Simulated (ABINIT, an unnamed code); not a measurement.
LiHF2 (C2/m), treated twice.

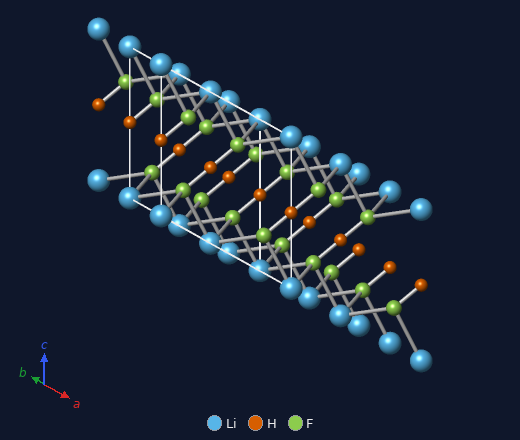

The structure (lithium blue, hydrogen orange, fluorine green). 2×2×1 conventional cells are drawn. Some periodic images of atoms are drawn too.

```yaml
crystal:
  lattice:
    - [2.54750, -1.53490, 0.00000]
    - [2.54750, 1.53490, 0.00000]
    - [-2.52694, 0.00000, 4.20152]
  atoms:
    - { symbol: Li, position: [0.00000, 0.00000, 0.00000] }
    - { symbol: H, position: [0.00000, 0.00000, 0.50000] }
    - { symbol: F, position: [0.20980, 0.20980, 0.75070] }
    - { symbol: F, position: [0.79020, 0.79020, 0.24930] }
```

The cell and positions are those that the Materials Project relaxed with its own functionals (PBE, PBE+U or r2SCAN), kept fixed.

The first (ABINIT, G0W0 on PBEsol, norm-conserving files, 4×4×2 mesh, 30 bands, screening to 114.3 eV, Godby-Needs plasmon pole) moved the gap on the mesh from 8.41 eV to 12.64 eV.

What gap does the second give (ABINIT, G0W0 on PBEsol, norm-conserving files, 4×4×2 mesh, 62 bands, screening to 176.9 eV, Godby-Needs plasmon pole)?

12.57 eV, that is −0.07 eV from the first. More bands and a higher cutoff deepen the correlation part, unequally for the two edges.

In the G0W0 run levels were corrected at 2 k points alone, so a gap called «on the mesh» is the least over those, and an edge elsewhere would be missed.

The 4×4×2 mesh is coarse for this cell, which bears on the long-range parts of exchange and screening.

Wall times in the study that this comes from, which may hold more runs than are used here (ABINIT, PBEsol, LiHF2, 4 atoms, cutoff 36 Ha), all on 1 thread of Arm Neoverse V2, shared host:

| run | k-mesh | bands | screening cutoff | frequencies | wall time |
| --- | --- | --- | --- | --- | --- |
| SCF | 8×8×6 | – | – | – | 96 s |
| states at fixed density | 4×4×2 | 68 | – | – | 31 s |
| screening | 4×4×2 | 30 | 4.2 Ha | plasmon pole | 11 s |
| G0W0 self-energy | 4×4×2 | 30 | 4.2 Ha | plasmon pole | 3.2 s |
| screening | 4×4×2 | 62 | 6.5 Ha | plasmon pole | 33 s |
| G0W0 self-energy | 4×4×2 | 62 | 6.5 Ha | plasmon pole | 11 s |

Each time is that of one step. Some steps read the files of earlier runs, which need not all be listed here.

[Paths, hosts, dates, memory and timing lines, banners, echoed tables and standing remarks are left out of the program output.]

[Logs are printed without paths, hosts, clocks, repeated set-up lines and the standing remarks that a program may print on its own settings, such as how far it seeks lower states.]

[Runs of the session that timed out or met a known fault of the program may be left out.]

[Hosts, paths, dates, database ids (printed as entryN), source tags and the programs' standing remarks are cut or masked in the printed files.]

[G0W0 gaps are taken among the corrected bands and points alone; a level outside them can change the order at an edge.]

[Where the unnamed code stands beside ABINIT at settings called matched, ABINIT's density can come from a denser mesh and the files from another edition; pairs whose starting gaps differed by over 0.03 eV were left out, so agreement reads better than it is.]
